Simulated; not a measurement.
Consider GaN (Fm-3m), space group Fm-3m.

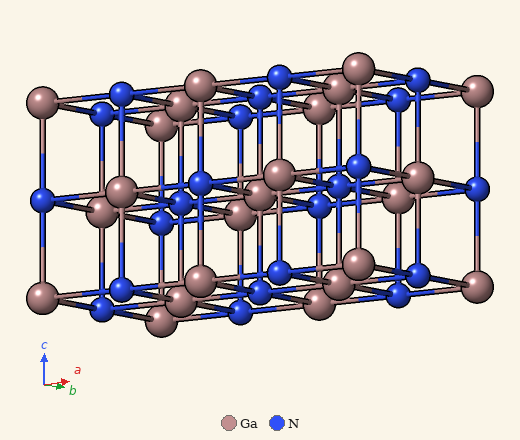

The structure (gallium pink, nitrogen blue). 2×1×1 conventional cells are drawn. Some periodic images of atoms are drawn too.

The structure is cubic, space group Fm-3m (No. 225). Conventional cell: a = 4.179 Å, b = 4.179 Å, c = 4.179 Å, α = 90.00°, β = 90.00°, γ = 90.00°. Nearest to Ga lie 6 N at 2.09 Å. Nearest to N lie 6 Ga at 2.09 Å. Farther neighbours and most contacts between anions are not listed.

```
Ga N
1.0
     0.00000    2.08966    2.08966
     2.08966    0.00000    2.08966
     2.08966    2.08966    0.00000
Ga N
1 1
Cartesian
  0.0000 0.0000 0.0000
  2.0897 2.0897 2.0897
```

Method: DFT LDA, scalar-relativistic, plane waves, norm-conserving pseudopotentials. Run with cutoff 1142.88 eV, 12×12×12 k-mesh, fixed occupations, PAW set nc.

What does the calculation give for the static dielectric tensor (ions relaxed, fixed cell)?

Cubic symmetry reduces a second-rank tensor to one number. Polar modes add to the electronic screening, so the static value lies above ε∞ (8.01 on average), here by 47.96. The static dielectric tensor (ions relaxed, fixed cell) is isotropic, 55.97.

Static dielectric tensor (ions relaxed, fixed cell):

```
55.97  0.00  0.00
 0.00 55.97  0.00
 0.00  0.00 55.97
```

The run (DFPT phonons and Raman tensors, LDA, GaN, 2 atoms, k-mesh 12×12×12, cutoff 1142.9 eV) took 2.3 min on 4 threads of Arm Neoverse V1, shared host.

[Logs are printed without paths, hosts, clocks, repeated set-up lines and the standing remarks that a program may print on its own settings, such as how far it seeks lower states.]

[Hosts, paths, dates, database ids (printed as entryN), source tags and the programs' standing remarks are cut or masked in the printed files.]
